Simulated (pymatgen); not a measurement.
# EuCd₂As₂ seen with X-rays and with neutrons

EuCd₂As₂ (space group P3̄m1, No. 164), a = 4.470 Å and c = 7.278 Å (computed by DFT). Both patterns were computed from this one structure by kinematic theory, for X-rays of 0.6887 Å and neutrons of 2.0775 Å (nuclear scattering alone). The axis d doesn’t depend on the wavelength, so lines of the same planes stand at the same place.

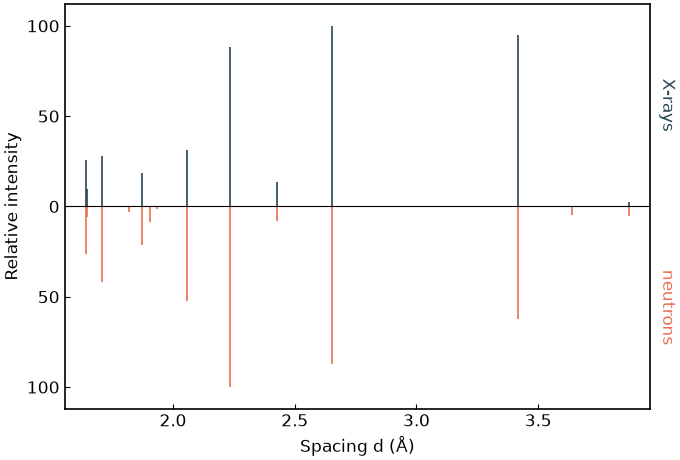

In the range that both cover, (012) (d = 2.651 Å) is the strongest line with X-rays and (110) (d = 2.235 Å) with neutrons. (101) goes from 95 % with X-rays to 62 % with neutrons. X-rays scatter from electrons, so Eu with 63 of them outweighs As with 33, and the atoms' scattering falls off towards small d. Neutrons scatter from nuclei, without such a fall-off, and with scattering lengths that have nothing to do with the number of electrons: 7.2 fm for Eu, 4.9 fm for Cd and 6.6 fm for As. The X-ray pattern was computed with B factors of 0.4 to 0.5 Å², the neutron pattern with the atoms at rest. Both patterns are scaled to their strongest line in the range shown; lines under about 2 % are missing.

Run times and hardware (pymatgen, EuCd2As2), all on 1 thread of Arm Neoverse V2, shared host:

| run | wall time |
| --- | --- |
| X-ray powder pattern | 1.2 s |
| neutron powder pattern | 1.2 s |
